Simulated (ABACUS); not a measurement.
# Single-point calculation at one volume of an equation of state, with input and output: MnV (part 1 of 3)

MnV (Pm-3m, 2 atoms in the cell), computed with Kohn-Sham DFT of a periodic cell, PBE, PseudoDojo NC SR 0.4.1 PBE standard, spin-polarised (ABACUS 3.10.1).

The structure derives from an entry of the Crystallography Open Database. It belongs to a series of runs on one base structure; here: volume scaled by 1.04.

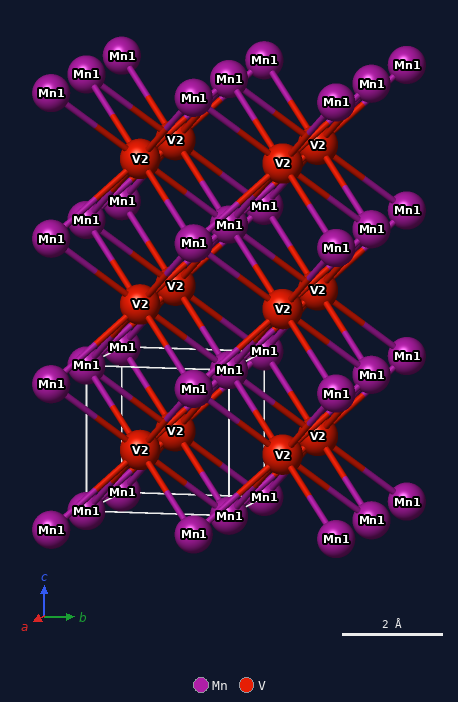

Figure 1. The structure as given in the input (ball-and-stick view of the cell of the calculation, repeated 2 × 2 × 3, seen slightly off an axis; atoms are numbered from 1 in the order of the input). Near neighbours in the crystal (not all of them lie inside the picture): Mn has 8 V at 2.54 Å; V has 8 Mn at 2.54 Å.

Input file:
```
INPUT_PARAMETERS
suffix              MnV
calculation         scf
basis_type          lcao
pseudo_dir          ./
orbital_dir         ./
symmetry            1
dft_functional      pbe
ecutwfc             100
pseudo_rcut         10
nspin               2
nbands              21
ks_solver           genelpa
smearing_method     fd
smearing_sigma      0.00367493
scf_thr             1e-07
scf_nmax            100
mixing_type         broyden
mixing_beta         0.4
cal_force           1
cal_stress          1
out_mul             1
```

File STRU:
```
ATOMIC_SPECIES
Mn 54.9380 Mn.upf
V 50.9415 V.upf

NUMERICAL_ORBITAL
Mn_confined-atom_7au_4s3p3d1f.orb
V_confined-atom_7au_4s3p3d1f.orb

LATTICE_CONSTANT
1.8897261246

LATTICE_VECTORS
2.9381622711 0.0000000000 0.0000000000
0.0000000000 2.9381622711 0.0000000000
0.0000000000 0.0000000000 2.9381622711

ATOMIC_POSITIONS
Direct

Mn
0.0
1
0.0000000000 0.0000000000 0.0000000000 1 1 1 mag 4

V
0.0
1
0.5000000000 0.5000000000 0.5000000000 1 1 1 mag 2
```

File KPT:
```
K_POINTS
0
Gamma
9 9 9 0 0 0
```

Launch command:
```bash
OMP_NUM_THREADS=1 mpirun -np 4 abacus > log
```

The program's output:
```
ABACUS v3.10.1

               Atomic-orbital Based Ab-initio Computation at UStc

 ------------------------------------------------------------------------------------

 READING GENERAL INFORMATION
                           global_out_dir = OUT.MnV/
                           global_in_card = INPUT
                               pseudo_dir = ./
                              orbital_dir = ./
                                    DSIZE = 4
                                    GSIZE = 1

 READING UNITCELL INFORMATION
                                    ntype = 2
                  lattice constant (Bohr) = 1.88973
              lattice constant (Angstrom) = 1

 READING ATOM TYPE 1
                               atom label = Mn
                      L=0, number of zeta = 4
                      L=1, number of zeta = 3
                      L=2, number of zeta = 3
                      L=3, number of zeta = 1
             number of atom for this type = 1
               magnetization of element 1 = 4

 READING ATOM TYPE 2
                               atom label = V
                      L=0, number of zeta = 4
                      L=1, number of zeta = 3
                      L=2, number of zeta = 3
                      L=3, number of zeta = 1
             number of atom for this type = 1
               magnetization of element 2 = 2

                        TOTAL ATOM NUMBER = 2
DIRECT COORDINATES
    atom                   x                   y                   z     mag                  vx                  vy                  vz
taud_Mn1            0.0000000000        0.0000000000        0.0000000000  4.0000        0.0000000000        0.0000000000        0.0000000000
taud_V1            0.5000000000        0.5000000000        0.5000000000  2.0000        0.0000000000        0.0000000000        0.0000000000

                          Volume (Bohr^3) = 171.169
                             Volume (A^3) = 25.3645

 Lattice vectors: (Cartesian coordinate: in unit of a_0)
             +2.93816                  +0                  +0
                   +0            +2.93816                  +0
                   +0                  +0            +2.93816
 Reciprocal vectors: (Cartesian coordinate: in unit of 2 pi/a_0)
            +0.340349                  -0                  +0
                   -0           +0.340349                  -0
                   +0                  -0           +0.340349
 The esolver type has been set to : ksdft_lcao

                PAO radial cut off (Bohr) = 10

 Read in pseudopotential file is Mn.upf
                     pseudopotential type = NC
          exchange-correlation functional = PBE
                 nonlocal core correction = 1
                        valence electrons = 15
                                     lmax = 2
                           number of zeta = 4
                     number of projectors = 6
                           L of projector = 0
                           L of projector = 0
                           L of projector = 1
                           L of projector = 1
                           L of projector = 2
                           L of projector = 2
                PAO radial cut off (Bohr) = 10

 Read in pseudopotential file is V.upf
                     pseudopotential type = NC
          exchange-correlation functional = PBE
                 nonlocal core correction = 1
                        valence electrons = 13
                                     lmax = 2
                           number of zeta = 4
                     number of projectors = 6
                           L of projector = 0
                           L of projector = 0
                           L of projector = 1
                           L of projector = 1
                           L of projector = 2
                           L of projector = 2
     initial pseudo atomic orbital number = 20
 The readin total magnetization is 6

 SETUP THE ELECTRONS NUMBER
            electron number of element Mn = 15
      total electron number of element Mn = 15
             electron number of element V = 13
       total electron number of element V = 13
            AUTOSET number of electrons:  = 28
                           occupied bands = 14
                                   NLOCAL = 70
                                   NBANDS = 21
                                   NBANDS = 21
                                   NLOCAL = 70

%%%%%%%%%%%%%%%%%%%%%%%%%%%%%%%%%%%%%%%%%%%%%%%%%%%%%%%%%%%%%%%%%%%%%%%%%%%%%%%%%%%%%%%%%%%%%%%%%%%%%%%%%%
 Warning: the number of valence electrons in pseudopotential > 7 for Mn: [Ar] 3d5 4s2
 Warning: the number of valence electrons in pseudopotential > 5 for V: [Ar] 3d3 4s2
 Pseudopotentials with additional electrons can yield (more) accurate outcomes, but may be less efficient.
 If you're confident that your chosen pseudopotential is appropriate, you can safely ignore this warning.
%%%%%%%%%%%%%%%%%%%%%%%%%%%%%%%%%%%%%%%%%%%%%%%%%%%%%%%%%%%%%%%%%%%%%%%%%%%%%%%%%%%%%%%%%%%%%%%%%%%%%%%%%%

 SETUP THE PLANE WAVE BASIS
 energy cutoff for charge/potential (unit:Ry) = 400
            fft grid for charge/potential = [ 36, 36, 36 ]
                        fft grid division = [ 3, 3, 3 ]
        big fft grid for charge/potential = [ 12, 12, 12 ]
                                     nbxx = 432
                                     nrxx = 11664

 SETUP PLANE WAVES FOR CHARGE/POTENTIAL
                    number of plane waves = 23031
                         number of sticks = 973

 PARALLEL PW FOR CHARGE/POTENTIAL
     PROC   COLUMNS(POT)             PW
        1            243           5757
        2            243           5757
        3            244           5760
        4            243           5757
 --------------- sum -------------------
        4            973          23031
                            number of |g| = 258
                                  max |g| = 36.1412
                                  min |g| = 0.115837

----------- Double Check Mixing Parameters Begin ------------
mixing_type: broyden
mixing_beta: 0.4
mixing_gg0: 1
mixing_gg0_min: 0.1
mixing_beta_mag: 1.6
mixing_gg0_mag: 0
mixing_ndim: 8
----------- Double Check Mixing Parameters End ------------

 LATTICE VECTORS: (CARTESIAN COORDINATE: IN UNIT OF A0)
             +2.93816                  +0                  +0
                   +0            +2.93816                  +0
                   +0                  +0            +2.93816
                       right hand lattice = 1
                                   NORM_A = 2.93816
                                   NORM_B = 2.93816
                                   NORM_C = 2.93816
                           ALPHA (DEGREE) = 90
                           BETA  (DEGREE) = 90
                           GAMMA (DEGREE) = 90

 The lattice vectors have been changed (STRU_SIMPLE.cif)

(for optimal symmetric configuration:)
                             BRAVAIS TYPE = 1
                     BRAVAIS LATTICE NAME = 01. Cubic P (simple)
                                    ibrav = 1
                                    IBRAV = 1
                                  BRAVAIS = SIMPLE CUBIC
                       LATTICE CONSTANT A = 2.93816
Original cell was already a primitive cell.
                        ROTATION MATRICES = 48
              PURE POINT GROUP OPERATIONS = 48
                   SPACE GROUP OPERATIONS = 48
                              POINT GROUP = O_h
               POINT GROUP IN SPACE GROUP = O_h

 SETUP K-POINTS
                                    nspin = 2
                   Input type of k points = Monkhorst-Pack(Gamma)
                                   nkstot = 729
                       right hand lattice = 1
(for reciprocal lattice: )
                             BRAVAIS TYPE = 1
                     BRAVAIS LATTICE NAME = 01. Cubic P (simple)
                                    ibrav = 1
                       right hand lattice = 1
(for k-lattice: )
                             BRAVAIS TYPE = 1
                     BRAVAIS LATTICE NAME = 01. Cubic P (simple)
                                    ibrav = 1
                       right hand lattice = 1
                        ROTATION MATRICES = 48
                               nkstot_ibz = 35
K-POINTS REDUCTION ACCORDING TO SYMMETRY
     IBZ    DIRECT_X    DIRECT_Y    DIRECT_Z  WEIGHT  ibz2bz
       1  0.00000000  0.00000000  0.00000000  0.0014       0
       2  0.11111111  0.00000000  0.00000000  0.0082       1
       3  0.22222222  0.00000000  0.00000000  0.0082       2
       4  0.33333333  0.00000000  0.00000000  0.0082       3
       5  0.44444444  0.00000000  0.00000000  0.0082       4
       6  0.11111111  0.11111111  0.00000000  0.0165      10
       7  0.22222222  0.11111111  0.00000000  0.0329      11
       8  0.33333333  0.11111111  0.00000000  0.0329      12
       9  0.44444444  0.11111111  0.00000000  0.0329      13
      10  0.22222222  0.22222222  0.00000000  0.0165      20
      11  0.33333333  0.22222222  0.00000000  0.0329      21
      12  0.44444444  0.22222222  0.00000000  0.0329      22
      13  0.33333333  0.33333333  0.00000000  0.0165      30
      14  0.44444444  0.33333333  0.00000000  0.0329      31
      15  0.44444444  0.44444444  0.00000000  0.0165      40
      16  0.11111111  0.11111111  0.11111111  0.0110      91
      17  0.22222222  0.11111111  0.11111111  0.0329      92
      18  0.33333333  0.11111111  0.11111111  0.0329      93
      19  0.11111111  0.11111111  0.44444444  0.0329      94
      20  0.22222222  0.22222222  0.11111111  0.0329     101
      21  0.33333333  0.11111111  0.22222222  0.0658     102
      22  0.44444444  0.22222222  0.11111111  0.0658     103
      23  0.33333333  0.11111111  0.33333333  0.0329     111
      24  0.44444444  0.33333333  0.11111111  0.0658     112
      25  0.44444444  0.44444444  0.11111111  0.0329     121
      26  0.22222222  0.22222222  0.22222222  0.0110     182
      27  0.22222222  0.22222222  0.33333333  0.0329     183
      28  0.44444444  0.22222222  0.22222222  0.0329     184
      29  0.33333333  0.33333333  0.22222222  0.0329     192
      30  0.44444444  0.33333333  0.22222222  0.0658     193
[... 5 further k points ...]

                               nkstot now = 35
[... K-POINTS DIRECT COORDINATES: 35 rows ...]

           k-point number in this process = 35
       minimum distributed K point number = 35
[... stars of the k points ...]
                             nks(nspin=2) = 70
                          nkstot(nspin=2) = 70

[... K-POINTS CARTESIAN COORDINATES: 70 rows ...]

[... K-POINTS DIRECT COORDINATES: 70 rows ...]

 SETUP PLANE WAVES FOR WAVE FUNCTIONS
     energy cutoff for wavefunc (unit:Ry) = 100
              fft grid for wave functions = [ 36, 36, 36 ]
                    number of plane waves = 3743
                         number of sticks = 293

 PARALLEL PW FOR WAVE FUNCTIONS
     PROC   COLUMNS(POT)             PW
        1             73            935
        2             73            935
        3             74            938
        4             73            935
 --------------- sum -------------------
        4            293           3743

 SET NONLOCAL PSEUDOPOTENTIAL PROJECTORS
 SET NONLOCAL PSEUDOPOTENTIAL PROJECTORS
 max number of nonlocal projetors among all species is 6

 -------------------------------------------
 SELF-CONSISTENT
 -------------------------------------------

 SETUP SEARCHING RADIUS FOR PROGRAM TO SEARCH ADJACENT ATOMS
                  longest orb rcut (Bohr) = 7
   longest nonlocal projector rcut (Bohr) = 1.7
                     search radius (Bohr) = 17.4
              searching radius is (Bohr)) = 17.4
         searching radius unit is (Bohr)) = 1.89
                         PeriodicBoundary = 1
                        Radius(unit:lat0) = 9.21
                                   glayer = [ 5, 5, 5 ]
                             glayer_minus = [ 4, 4, 4 ]

Find the coordinate range of the input atom(unit:lat0).
                                  min_tau = [ -11.8, -11.8, -11.8 ]
                                  max_tau = [ 13.2, 13.2, 13.2 ]
                                BoxNumber = [ 9, 9, 9 ]

 SETUP EXTENDED REAL SPACE GRID FOR GRID INTEGRATION
                          real space grid = [ 36, 36, 36 ]
                 big cell numbers in grid = [ 12, 12, 12 ]
             meshcell numbers in big cell = [ 3, 3, 3 ]
                        extended fft grid = [ 16, 16, 16 ]
                dimension of extened grid = [ 45, 45, 45 ]
                            UnitCellTotal = 125
              Atom number in sub-FFT-grid = 2
    Local orbitals number in sub-FFT-grid = 70
                                ParaV.nnr = 91281

                                 init_chg = atomic

 LCAO ALGORITHM --------------- ION=   1  ELEC=   1--------------------------------
          total magnetism (Bohr mag/cell) = 2.61147
       absolute magnetism (Bohr mag/cell) = 2.63687
                        nelec for spin up = 15.3057
                      nelec for spin down = 12.6943

 Density error is 0.121171378405
----------------------------------------------------------
     Energy           Rydberg                 eV
```

Cost: the PBE equation of state behind this (2 atoms in its input) needed 35 s of wall time on 4 MPI ranks of AMD EPYC 7B13 (Zen 3). The host was shared with other jobs.
